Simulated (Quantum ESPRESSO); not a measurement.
# Neighbours in Os, shell by shell

Osmium (Os) in the hexagonal space group P6₃/mmc; a = 2.729 Å and c = 4.321 Å. The picture shows the structure after relaxing cell and atoms with vdW-DF in Quantum ESPRESSO.

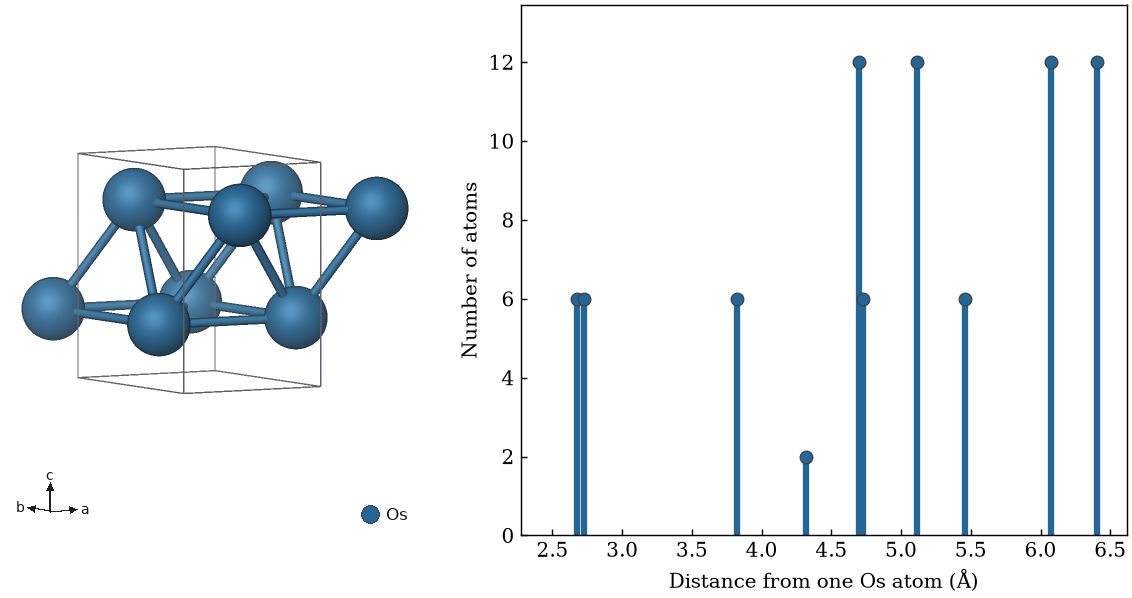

Counting outward from one Os, the atoms come in shells: 6 Os at 2.67 Å, 6 Os at 2.73 Å, 6 Os at 3.82 Å and 2 Os at 4.32 Å. These are the distances at which a pair distribution function of the crystal peaks.

| distance (Å) | element | atoms |
| --- | --- | --- |
| 2.674 | Os | 6 |
| 2.729 | Os | 6 |
| 3.821 | Os | 6 |
| 4.321 | Os | 2 |
| 4.696 | Os | 12 |
| 4.728 | Os | 6 |
| 5.111 | Os | 12 |
| 5.459 | Os | 6 |
| 6.079 | Os | 12 |
| 6.405 | Os | 12 |

The run (Quantum ESPRESSO's pw.x, cell relaxation, vdW-DF-cx, Os, 2 atoms, k-mesh 12×12×8, cutoff 1006.8 eV) took 50 s on 8 MPI ranks of Arm Neoverse V1, shared host.

[This study's Quantum ESPRESSO runs used version 7.5.]
